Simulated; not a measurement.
# RbBr (Fm-3m): a many-body input that goes wrong, and its mend

A first try at the G0W0 gap of RbBr (Fm-3m), what the program said, and an input that works.

Main program and level: unnamed code; G0W0 on PBE, plane waves, PAW; PAW set soft_1.

The database entry behind the starting cell differs from later determinations by our own check (about 0.5 % short), so it need not match the best structure at ambient conditions.

## Step 1: Starting point

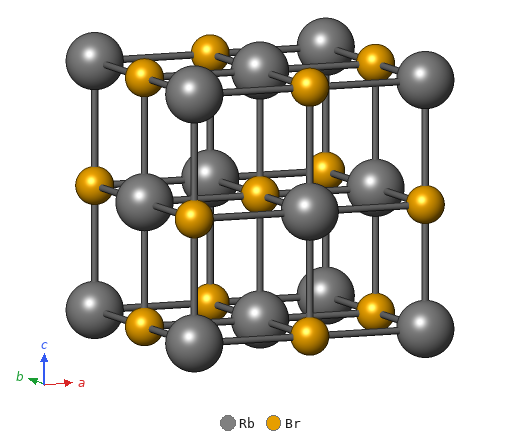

The starting structure, seen slightly off an axis (rubidium grey, bromine orange). This picture shows the conventional cell, with its axes. Some periodic images of atoms are drawn too.

The cell and positions come from the Crystallography Open Database and are kept as given unless a step says otherwise.

## Step 2: First try

Contents of input.yaml:

```yaml
crystal:
  lattice:
    - [0.0, 3.427, 3.427]
    - [3.427, 0.0, 3.427]
    - [3.427, 3.427, 0.0]
  atoms:
    - { symbol: Rb, position: [0.0, 0.0, 0.0] }
    - { symbol: Br, position: [0.5, 0.5, 0.5] }
kpoints:
  mp_grid: { grid: [4, 4, 4] }
hamiltonian:
  xc: pbe
  pseudopotentials: { kind: paw, paw: { folder: soft_1 } }
scf:
  occupations: { method: fixed }
gw:
  n_empty_bands: 130
  ecut_chi: 10
  qp_bands: [v2, c2]
  qp_kpoints: band_edges
  screening: { model: contour_deformation }
```

Launch:

```console
dft run input.yaml --threads 24 --pin off --max-ram 82944MiB --backend cuda --events-out ev --progress --plain --runs-dir out --devices 1 --max-vram 78GiB
```

Numbers of over 12 decimals in the logs are rounded to 6 here.

Output:

```text
GPUs: using 1 of 1 available (devices: 1).
Engine: dft, aarch64-unknown-linux-gnu
Pseudopotentials: kind: paw
Pseudopotential: Rb, paw, valence charge 9, recommended cutoff 420 eV (normal), soft_1/Rb.paw
Pseudopotential: Br, paw, valence charge 7, recommended cutoff 420 eV (normal), soft_1/Br.paw
Functional definition: PBE
  parameter kappa = 0.804
  parameter beta = 0.066725
  exchange = pbe_x(kappa = kappa, mu = beta*pi^2/3)
  correlation = pbe_c(beta = beta)
device memory: the entry about to start is reckoned to put 2.3 GiB on a device that reports 180.4 GiB free (of which the cap on the GPU budget leaves the run 78.0 GiB)
GPU FFT provider: cuFFT
GPU libraries: cuBLAS 13.8.1, cuFFT 12.4.0, cuSOLVER 12.3.2
GPU matrix products: emulated (plane waves: as basis.precision tells), large ones in fixed point in workspaces of 1.00 GiB
Crystal: 2 atoms, lattice volume = 80.496 Å³
Basis set: ecut = 420 eV, 1591 PW (Γ)
Bands: 12, of which v1, the nominal top of the filled ones, is band 8 counted from 1 (7 counted from 0)
Symmetry: 48 space group operations
Space group: Fm-3m (ITA 225), of the structure as read, at distance tolerance 4.3e-5 Å
k-points: 8 of 64
Non-local potential: Rb, projectors of the file, l = 0: 3, l = 1: 2, l = 2: 2
Non-local potential: Br, projectors of the file, l = 0: 2, l = 1: 2, l = 2: 2
PAW form: soft (Blöchl's): semilocal exchange-correlation on the pseudo side does not see the compensation charge
PAW one-centre angular grid: Rb, 110 points (default); XC on 64 Gauss nodes
PAW one-centre angular grid: Br, 110 points (default); XC on 64 Gauss nodes
Initial density: superposition of atomic densities (chi_scale 0.1, normalization cell, long waves kept (reshape's long-wave potential 0.00 eV rms))
Initial wavefunctions: pseudopotential atomic-orbital guess
GPU buffer pool allocated for 46656 grid points (all kernels)
GPU transforms: local potential and band sums: pruned to the plane-wave sphere, on 36×36×36
Functional: x = pbe(κ = 0.804, μ = 0.219515), c = pbe(β = 0.066725)
SCF iter   1: F=—  HF=-6054.613130 eV  |F-HF|=—  |Δ(HF+E_count)|=         —  Δρ=2.89e-2  dr2=1.31e0  ethr=3.10e-3  ⟨swp⟩=6.0  Hψ=540  notcnv=0  defer=14
preconditioner: auto → none  [insulator: Δε(μ)=3.323 eV  Ē_g=13.281 eV  n_scr=14 (ndim 8)  ℏωp=15.5 eV  f_vac=0.000  ε∞_Penn≈2.4]
SCF iter   2: F=—  HF=-6054.081333 eV  |F-HF|=—  |Δ(HF+E_count)|=   5.32e-1  Δρ=7.42e-3  dr2=7.16e-2  ethr=3.10e-3  ⟨swp⟩=3.0  Hψ=267  notcnv=0  defer=14
SCF iter   3: F=—  HF=-6054.077422 eV  |F-HF|=—  |Δ(HF+E_count)|=   3.91e-3  Δρ=3.38e-3  dr2=9.92e-3  ethr=4.48e-4  ⟨swp⟩=2.0  Hψ=138  notcnv=0  defer=14
SCF iter   4: F=—  HF=-6054.083484 eV  |F-HF|=—  |Δ(HF+E_count)|=   6.06e-3  Δρ=9.34e-4  dr2=1.02e-3  ethr=6.20e-5  ⟨swp⟩=2.6  Hψ=144  notcnv=0  defer=14
SCF iter   5: F=—  HF=-6054.084332 eV  |F-HF|=—  |Δ(HF+E_count)|=   8.47e-4  Δρ=1.13e-4  dr2=1.35e-5  ethr=6.40e-6  ⟨swp⟩=3.1  Hψ=183  notcnv=0  defer=14
SCF iter   6: F=—  HF=-6054.084361 eV  |F-HF|=—  |Δ(HF+E_count)|=   2.91e-5  Δρ=1.18e-5  dr2=1.50e-7  ethr=8.42e-8  ⟨swp⟩=2.0  Hψ=176  notcnv=0  defer=12
SCF iter   7: F=-6054.084361 eV  HF=-6054.084361 eV  |F-HF|=7.59e-10  |Δ(HF+E_count)|=   3.86e-8  Δρ=1.20e-6  dr2=1.55e-9  ethr=6.25e-10  ⟨swp⟩=6.1  Hψ=422  notcnv=0
SCF 1 converged in 7 iterations: F = -6054.084361 eV  dr2 = 1.55e-9
[...]
device memory: the entry about to start is reckoned to put 3.4 GiB on a device that reports 180.4 GiB free (of which the cap on the GPU budget leaves the run 78.0 GiB)
NSCF: frozen V_eff on 8 k-points
[...]
device memory: the entry about to start is reckoned to put 9.8 GiB on a device that reports 180.4 GiB free (of which the cap on the GPU budget leaves the run 78.0 GiB)
NSCF: frozen V_eff on 8 k-points
G₀W₀ screening: q 1/8
[... further progress lines ...]
device memory: the entry about to start is reckoned to put 0.3 GiB on a device that reports 173.7 GiB free (of which the cap on the GPU budget leaves the run 78.0 GiB)
NSCF: frozen V_eff on 1 k-points
SCF converged after 7 iterations
Free energy (F): -6054.084361 eV
Harris-Foulkes:  -6054.084361 eV  (|F-HF|=7.59e-10)
Internal energy: -6054.084361 eV  (E = F + TS)
E sigma→0 (E₀):  -6054.084361 eV
Fermi energy:    1.246185 eV
--- Per-component energies (eV) ---
  E_band       = -106.745169
  E_kinetic    = 314.000847
  E_local      = -782.297309  (includes V_loc(G=0)·N_el)
  E_nonlocal   = 238.888623
  E_hartree    = 203.878098
  E_xc         = -322.289352
  E_vxc        = -239.748323  (∫ρ·V_xc dr)
  E_paw        = -4935.925800  (= ΣΔE_a)
  E_vpaw       = -45.345252  (= ΣTr[D̂ρ^β])
  E_aug_tail   = -0.000018  (compensation charges beyond the density's cutoff)
  E_ewald      = -770.339449
  E_smearing   = -0.000000  (= −TS)
  E_closure    = -0.000000  (closes the sum)
  Σ components = -6054.084361   (vs F -6054.084361, Δ=0.00e0)
--- Band table (eV; the first three rows and the last of 8) ---
  k-point 0: bands = [... 4 lower, -7.2439, 1.2462, 1.2462, 1.2462, 5.6105, 8.5285, 8.5285, 8.5285]
  k-point 1: bands = [... 4 lower, -7.2198, 0.6863, 1.0616, 1.0616, 6.8792, 8.3956, 9.2494, 9.2494]
  k-point 2: bands = [... 4 lower, -7.1960, 0.2589, 0.8921, 0.8921, 8.0609, 8.9659, 10.7362, 10.7362]
  k-point 7: bands = [... 4 lower, -7.2253, 0.7544, 0.8994, 0.8994, 8.3289, 8.3289, 9.5121, 9.8656]
--- G₀W₀: contour deformation, 5 samples at zero and on the imaginary axis and 2 off it, 64 q-points, 130 empty bands' worth ---
  eigenvalues of the whole cell's RPA ε∞ on this k-mesh (on a slab, of 1 + 4πα/V) = 2.7451, 2.7451, 2.7451; static W/v taken at q = 0 is 0.364279
  gw.qp_kpoints: band_edges: 8 of 8 stored k-points solved, in 1 pass; an edge of the gap read off the rows below is read off those points alone
    ik  band        ε_KS         Σx   Σc(E_QP)       V_xc       Z   E_QP_lin       E_QP  E_QP is
     0     7      1.2462   -19.3628     2.4633   -15.4499  0.8501    -0.2284    -0.2033  root
     0     8      1.2462   -19.3628     2.4633   -15.4499  0.8501    -0.2284    -0.2033  root
     0     9      5.6105    -4.1747    -2.7977    -7.6814  0.8647     6.3234     6.3194  root
     0    10      8.5285    -3.7837    -2.9957    -7.9404  0.8592     9.7030     9.6896  root
     1     7      1.0616   -19.0059     2.4865   -15.0457  0.8477    -0.4389    -0.4121  root
     1     8      1.0616   -19.0059     2.4865   -15.0457  0.8477    -0.4389    -0.4121  root
     1     9      6.8792    -4.9529    -2.8679    -8.6032  0.8604     7.6671     7.6617  root
     1    10      8.3956    -3.8680    -3.0269    -7.8106  0.8563     9.3198     9.3113  root
     2     7      0.8921   -18.7232     2.5175   -14.7087  0.8453    -0.6338    -0.6049  root
     2     8      0.8921   -18.7232     2.5175   -14.7087  0.8453    -0.6338    -0.6049  root
     2     9      8.0609    -3.8024    -2.9804    -7.3799  0.8558     8.6614     8.6580  root
     2    10      8.9659    -5.4324    -3.1731    -9.5912  0.8480     9.9633     9.9516  root
     3     7      1.1478   -19.2301     2.4762   -15.2841  0.8489    -0.3482    -0.3220  root
     3     8      1.1478   -19.2301     2.4762   -15.2841  0.8489    -0.3482    -0.3220  root
[...]
6    10      8.3789    -4.4545    -2.9580    -8.6306  0.8611     9.6115     9.5971  root
     7     7      0.8994   -18.8953     2.5025   -14.8662  0.8460    -0.6568    -0.6272  root
     7     8      0.8994   -18.8953     2.5025   -14.8662  0.8460    -0.6568    -0.6272  root
     7     9      8.3289    -3.9026    -3.0348    -7.7698  0.8553     9.1684     9.1614  root
     7    10      8.3289    -3.9026    -3.0348    -7.7698  0.8553     9.1684     9.1614  root
```

Wall time 1.6 s (1 × NVIDIA GB200 (shared by 2 runs) with 24 threads of Arm Neoverse V2, shared host); peak memory 1.1 GiB; 4.8 s of CPU time.

In the SCF lines HF is the Harris–Foulkes energy and dr2 the Hartree energy of the density residual, in eV; the loop may stop once dr2 is under the threshold and the program's other checks hold. Hψ counts applications of the Hamiltonian.

**What went wrong?**

The run ended normally, though the input holds a fault or crude settings.

The fault: screening cutoff of 10 eV. Nearly all local fields and short-range correlation are left out.

It printed a gap of 6.52 eV, which is an artefact of the settings.

## Step 3: A better input

Now the one-shot GW correction: screening in the RPA, then the self-energy of the levels asked for. This step takes PAW set soft_1 files.

input.yaml: that of step 2 with these lines changed.

```diff
@@ -16,4 +16,4 @@
 gw:
-  n_empty_bands: 130
-  ecut_chi: 10
+  n_empty_bands: 240
+  ecut_chi: 120
   qp_bands: [v2, c2]
```

Output:

```text
GPUs: using 1 of 1 available (devices: 1).
[...]
GPU FFT provider: cuFFT
GPU libraries: cuBLAS 13.8.1, cuFFT 12.4.0, cuSOLVER 12.3.2
[...]
Crystal: 2 atoms, lattice volume = 80.496 Å³
Basis set: ecut = 420 eV, 1591 PW (Γ)
Bands: 12, of which v1, the nominal top of the filled ones, is band 8 counted from 1 (7 counted from 0)
[... 1 set-up line as in the run before ...]
[...]
k-points: 8 of 64
[...]
GPU buffer pool allocated for 46656 grid points (all kernels)
[...]
SCF iter   1: F=—  HF=-6054.613130 eV  |F-HF|=—  |Δ(HF+E_count)|=         —  Δρ=2.89e-2  dr2=1.31e0  ethr=3.10e-3  ⟨swp⟩=6.0  Hψ=540  notcnv=0  defer=14
[...]
SCF iter   7: F=-6054.084361 eV  HF=-6054.084361 eV  |F-HF|=7.59e-10  |Δ(HF+E_count)|=   3.86e-8  Δρ=1.20e-6  dr2=1.55e-9  ethr=6.25e-10  ⟨swp⟩=6.1  Hψ=422  notcnv=0
SCF 1 converged in 7 iterations: F = -6054.084361 eV  dr2 = 1.55e-9
[...]
0     7      1.2462   -19.3628     2.0487   -15.4499  0.8027    -0.6667    -0.6181  root
     0     8      1.2462   -19.3628     2.0487   -15.4499  0.8027    -0.6667    -0.6181  root
     0     9      5.6105    -4.1747    -2.9466    -7.6814  0.8624     6.1730     6.1705  root
     0    10      8.5285    -3.7837    -3.1945    -7.9404  0.8541     9.4998     9.4907  root
     1     7      1.0616   -19.0059     2.0761   -15.0457  0.8016    -0.8742    -0.8225  root
     1     8      1.0616   -19.0059     2.0761   -15.0457  0.8016    -0.8742    -0.8225  root
     1     9      6.8792    -4.9529    -3.0184    -8.6032  0.8548     7.5147     7.5112  root
     1    10      8.3956    -3.8680    -3.1407    -7.8106  0.8512     9.2040     9.1974  root
[...]
7     7      0.8994   -18.8953     2.1056   -14.8662  0.8026    -1.0792    -1.0242  root
     7     8      0.8994   -18.8953     2.1056   -14.8662  0.8026    -1.0792    -1.0242  root
     7     9      8.3289    -3.9026    -3.1149    -7.7698  0.8504     9.0871     9.0812  root
     7    10      8.3289    -3.9026    -3.1149    -7.7698  0.8504     9.0871     9.0812  root
[key lines of the parts left out:]
SCF converged after 7 iterations
Free energy (F): -6054.084361 eV
Fermi energy:    1.246185 eV
```

Wall time 2.6 s (1 × NVIDIA GB200 (shared by 2 runs) with 24 threads); peak memory 1.2 GiB.

Numbers from this step:

* bands summed: 248
* RPA ε∞ on this mesh (eigenvalues): 2.359, 2.359, 2.359
* plane waves in the screening matrix: 259
* q-points in the mesh: 64
* G0W0 gap on the mesh: 6.789 eV
* k of the valence top: 0, 0, 0
* k of the conduction bottom: 0, 0, 0
* starting gap on the mesh: 4.364 eV
* Z at the valence top: 0.8027
* Z at the conduction bottom: 0.8624
* least direct G0W0 gap on the computed points: 6.789 eV

The gap on the mesh goes from 4.36 eV to 6.79 eV, a correction of +2.42 eV. Between the two edge states, bare exchange in place of the xc potential would open the gap by 7.42 eV, and correlation takes back 5.00 eV.

## Step 4: Results

```json
{"first try": "converged after 1.6 s", "better run": "G0W0 gap on the mesh 6.79 eV (4×4×4 mesh, 240 empty bands, screening to 120 eV, PAW set soft_1 files)"}
```

In words: The second run differs in: empty bands and screening cutoff (eV). Bands and cutoff are finite, so the gap is not at the basis limit. The miss can reach some tenths of an eV and take either sign; the mesh is an error of its own. The many-body steps are scalar-relativistic: spin-orbit coupling is not in them.

[Paths, hosts, dates, memory and timing lines, banners, echoed tables and standing remarks are left out of the program output.]

[Logs are printed without paths, hosts, clocks, repeated set-up lines and the standing remarks that a program may print on its own settings, such as how far it seeks lower states.]

[Runs of the session that timed out or met a known fault of the program may be left out.]

[Cells called generated may have been cut or substituted from an entry of the Crystallography Open Database or the Materials Project.]

[Hosts, paths, dates, database ids (printed as entryN), source tags and the programs' standing remarks are cut or masked in the printed files.]
